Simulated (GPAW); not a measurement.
# Mg2Ge (Fm-3m): dielectric function, part 2 of 2

Aim: the dielectric function of Mg2Ge (Fm-3m), with and without local fields.

GPAW 26.7.0; LDA and many-body steps on it, plane waves.

So far. Step 4 (ALDA response): The static value is 20.65. Step 5 (RPA response, local-field cutoff (8×8×8 mesh, 86 bands …): The static value is 20.24.

The database entry behind the starting cell differs from later determinations by our own check (0.1 to 0.3 % short, probably kX units), so it need not match the best structure at ambient conditions.

**6. RPA response, fewer bands (8×8×8 mesh, 14 bands, screening to 50 eV, broadening 0.2 eV)**

Level of this step: linear response, RPA, on LDA, plane waves, PAW (GPAW).

run.py reads:

```python
import json
import numpy as np
from gpaw.mpi import world
from gpaw.response.df import DielectricFunction

df = DielectricFunction('full.gpw',
    ecut=50,
    nbands=14,
    eta=0.2,
    frequencies={'type': 'nonlinear', 'domega0': 0.05, 'omega2': 10.0},
    intraband=False,
    txt='df.txt')
res = {'optical': {}, 'eels': []}
for d in 'x':
    y0, y = df.get_dielectric_function(direction=d, xc='RPA', filename=None)
    res['optical'][d] = [y0.real, y0.imag, y.real, y.imag]
res['w'] = df.get_frequencies()
for q_c in []:
    res['eels'].append(df.get_eels_spectrum(q_c=q_c, xc='RPA', filename=None))

if world.rank == 0:
    with open('result.json', 'w') as f:
        json.dump(res, f, default=lambda x: x.tolist())
```

Started as:

```bash
$ mpirun -n 8 gpaw python run.py
```

Numbers of over 12 decimals in the logs are rounded to 6 here.

Log:

```text
Using integrator: PointIntegrator
NonLinearFrequencyDescriptor(from 0.000 to 80.083 eV, 372 points)
Nonperiodic BCs:  [False False False]
Using integrator: PointIntegrator
NonLinearFrequencyDescriptor(from 0.000 to 80.083 eV, 372 points)
Nonperiodic BCs:  [False False False]

Calculating chi0 body with:
    Ground state adapter containing:
    Number of spins: 1
    Number of kpoints: 512
    Number of irreducible kpoints: 29
    Number of completely occupied states: 12
    Number of partially occupied states: 12
    Occupied states memory: 2.53125 M / cpu

[...]
Ground state adapter containing:
    Number of spins: 1
    Number of kpoints: 512
    Number of irreducible kpoints: 29
    Number of completely occupied states: 12
    Number of partially occupied states: 12
    Occupied states memory: 2.53125 M / cpu

    Linear response parametrization:
    Number of frequency points: 372
    Planewave cutoff: 50.0
    Number of bands: 14
    Number of planewaves: 59
    Broadening (eta): 0.2
Integrating chi0 head and wings.

Symmetries of q_c:
    Direct symmetries (Uq -> q): 48
    Indirect symmetries (TUq -> q): 0
In total 48 allowed symmetries.

  [... matrices ...]
29 groups of equivalent kpoints. 94.3359375% reduction.

Integral kind: spectral function wings
```

Elapsed: 4.2 s, on 8 MPI ranks of Arm Neoverse V1, shared host; peak memory 1.1 GiB.

Numbers from this step:

```yaml
eps_at_zero_frequency: 18.43
the_same_without_local_fields: 20.51
```

**7. RPA response, scissors (8×8×8 mesh, 86 bands, screening to 50 eV, broadening 0.2 eV)**

run.py: that of step 6 with these lines changed.

```diff
@@ -7,3 +7,3 @@
     ecut=50,
-    nbands=14,
+    nbands=86,
     eta=0.2,
@@ -11,2 +11,3 @@
     intraband=False,
+    eshift=0.5,
     txt='df.txt')
```

Started as:

```bash
$ mpirun -n 8 gpaw python run.py
```

Log:

```text
Using integrator: PointIntegrator
NonLinearFrequencyDescriptor(from 0.000 to 135.886 eV, 411 points)
Nonperiodic BCs:  [False False False]
Using integrator: PointIntegrator
NonLinearFrequencyDescriptor(from 0.000 to 135.886 eV, 411 points)
Nonperiodic BCs:  [False False False]

Calculating chi0 body with:
    Ground state adapter containing:
    Number of spins: 1
    Number of kpoints: 512
    Number of irreducible kpoints: 29
    Number of completely occupied states: 12
    Number of partially occupied states: 12
    Occupied states memory: 2.53125 M / cpu

[...]
Ground state adapter containing:
    Number of spins: 1
    Number of kpoints: 512
    Number of irreducible kpoints: 29
    Number of completely occupied states: 12
    Number of partially occupied states: 12
    Occupied states memory: 2.53125 M / cpu

    Linear response parametrization:
    Number of frequency points: 411
    Planewave cutoff: 50.0
    Number of bands: 86
    Number of planewaves: 59
    Broadening (eta): 0.2
Integrating chi0 head and wings.

Symmetries of q_c:
    Direct symmetries (Uq -> q): 48
    Indirect symmetries (TUq -> q): 0
In total 48 allowed symmetries.

  [... matrices ...]
29 groups of equivalent kpoints. 94.3359375% reduction.

Integral kind: spectral function wings
```

It took 6.2 s on 8 MPI ranks; peak memory 2.2 GiB.

This step gave:

| Property | Result |
| --- | --- |
| ε at zero frequency | 16.31 |
| the same without local fields | 18.34 |

The static value is 16.31.

The ε₂ has structure finer than the step of the table below, so its rows give means over 2.5 eV, whole bins alone (the curve runs from 0 to 39.8 eV). Peaks (eV: height): xx, no local fields 3.00: 48.9; xx, local fields 3.00: 40.6.

RPA, broadening 0.2 eV. Table of ε₂ by photon energy; means over each step:

```csv
photon energy (eV),"xx, no local fields","xx, local fields"
2.5,20.8,17.8
5.0,9.35,8.83
7.5,1.48,1.85
10.0,0.379,0.492
12.5,0.201,0.225
15.0,0.165,0.178
17.5,0.102,0.141
20.0,0.0710,0.140
22.5,0.0373,0.113
25.0,0.0279,0.0698
27.5,0.0246,0.0557
30.0,0.0152,0.0361
32.5,0.0102,0.0174
35.0,0.00774,0.0103
37.5,0.00671,0.00808
```

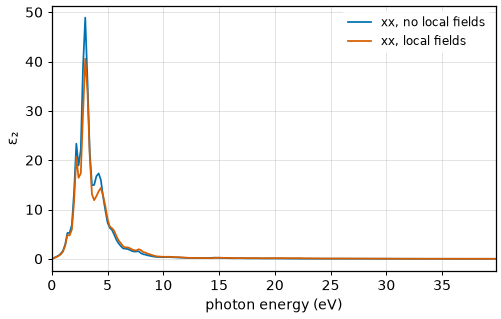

ε₂, plotted against photon energy.

**8. RPA response, q off the mesh (8×8×8 mesh, 86 bands, screening to 30 eV, broadening 0.2 eV)**

run.py: that of step 7 with these lines changed.

```diff
@@ -6,3 +6,3 @@
 df = DielectricFunction('full.gpw',
-    ecut=50,
+    ecut=30,
     nbands=86,
@@ -11,3 +11,2 @@
     intraband=False,
-    eshift=0.5,
     txt='df.txt')
@@ -18,3 +17,3 @@
 res['w'] = df.get_frequencies()
-for q_c in []:
+for q_c in [[0.137, 0, 0]]:
     res['eels'].append(df.get_eels_spectrum(q_c=q_c, xc='RPA', filename=None))
```

Started as:

```bash
$ mpirun -n 8 gpaw python run.py
```

Log:

```text
Using integrator: PointIntegrator
NonLinearFrequencyDescriptor(from 0.000 to 135.886 eV, 411 points)
Nonperiodic BCs:  [False False False]
Using integrator: PointIntegrator
NonLinearFrequencyDescriptor(from 0.000 to 135.886 eV, 411 points)
Nonperiodic BCs:  [False False False]

Calculating chi0 body with:
    Ground state adapter containing:
    Number of spins: 1
    Number of kpoints: 512
    Number of irreducible kpoints: 29
    Number of completely occupied states: 12
    Number of partially occupied states: 12
    Occupied states memory: 2.53125 M / cpu

[...]
Number of frequency points: 411
    Planewave cutoff: 30.0
    Number of bands: 86
    Number of planewaves: 24
    Broadening (eta): 0.2
    comm.size: 8
    kncomm.size: 8
    blockcomm.size: 1

    Memory estimate of potentially large arrays:
        chi0_wGG: 3.6123046875 M / cpu
Integrating chi0 body.

Symmetries of q_c:
    Direct symmetries (Uq -> q): 6
    Indirect symmetries (TUq -> q): 0
In total 6 allowed symmetries.

  [... matrices ...]
120 groups of equivalent kpoints. 76.5625% reduction.

Integral kind: spectral function

--- the script ended with ---
ValueError: Requested k-point is not on the grid. Please check that your q-points of interest are commensurate with the k-point grid.
```

Wall time 16 s (8 MPI ranks); peak memory 1.9 GiB.

The run stopped with an error after 16 s.

The program's words: ValueError: Requested k-point is not on the grid. Please check that your q-points of interest are commensurate with the k-point grid.

The fault put into this input: q off the mesh.

**9. The runs together**

Times are wall times on 8 MPI ranks of Arm Neoverse V1, shared host, good to a factor of about two.

```csv
run,ε(0),without local fields,time
RPA response,19.45,22.07,24 s
ALDA response,20.65,22.07,9.2 s
"RPA response, local-field cutoff (8×8×8 mesh, 86 bands, screening to 15 eV, broadening 0.2 eV)",20.24,22.07,7.7 s
"RPA response, fewer bands (8×8×8 mesh, 14 bands, screening to 50 eV, broadening 0.2 eV)",18.43,20.51,4.2 s
"RPA response, scissors (8×8×8 mesh, 86 bands, screening to 50 eV, broadening 0.2 eV)",16.31,18.34,6.2 s
```

**10. Outcome**

```
RPA response                                                                                   : ε(0) 19.45
ALDA response                                                                                  : ε(0) 20.65
RPA response, local-field cutoff (8×8×8 mesh, 86 bands, screening to 15 eV, broadening 0.2 eV) : ε(0) 20.24
RPA response, fewer bands (8×8×8 mesh, 14 bands, screening to 50 eV, broadening 0.2 eV)        : ε(0) 18.43
RPA response, scissors (8×8×8 mesh, 86 bands, screening to 50 eV, broadening 0.2 eV)           : ε(0) 16.31
```

What this shows: In the optical limit the electronic ε(0) is 19.45, against 22.07 without local fields. ALDA response: ε(0) = 20.65. RPA response, local-field cutoff (8×8×8 mesh, 86 bands, screening to 15 eV, broadening 0.2 eV): ε(0) = 20.24. RPA response, fewer bands (8×8×8 mesh, 14 bands, screening to 50 eV, broadening 0.2 eV): ε(0) = 18.43. RPA response, scissors (8×8×8 mesh, 86 bands, screening to 50 eV, broadening 0.2 eV): ε(0) = 16.31. ε(0) converges slowly with a Γ-centred mesh, and this one is not shown settled. Unless a shift is named, the levels are those of the density functional, and only a kernel with a long-range part can bind an exciton.

[Paths, hosts, dates, memory and timing lines, banners, echoed tables and standing remarks are left out of the program output.]

[Logs are printed without paths, hosts, clocks, repeated set-up lines and the standing remarks that a program may print on its own settings, such as how far it seeks lower states.]

[Runs of the session that timed out or met a known fault of the program may be left out.]

[Hosts, paths, dates, database ids (printed as entryN), source tags and the programs' standing remarks are cut or masked in the printed files.]
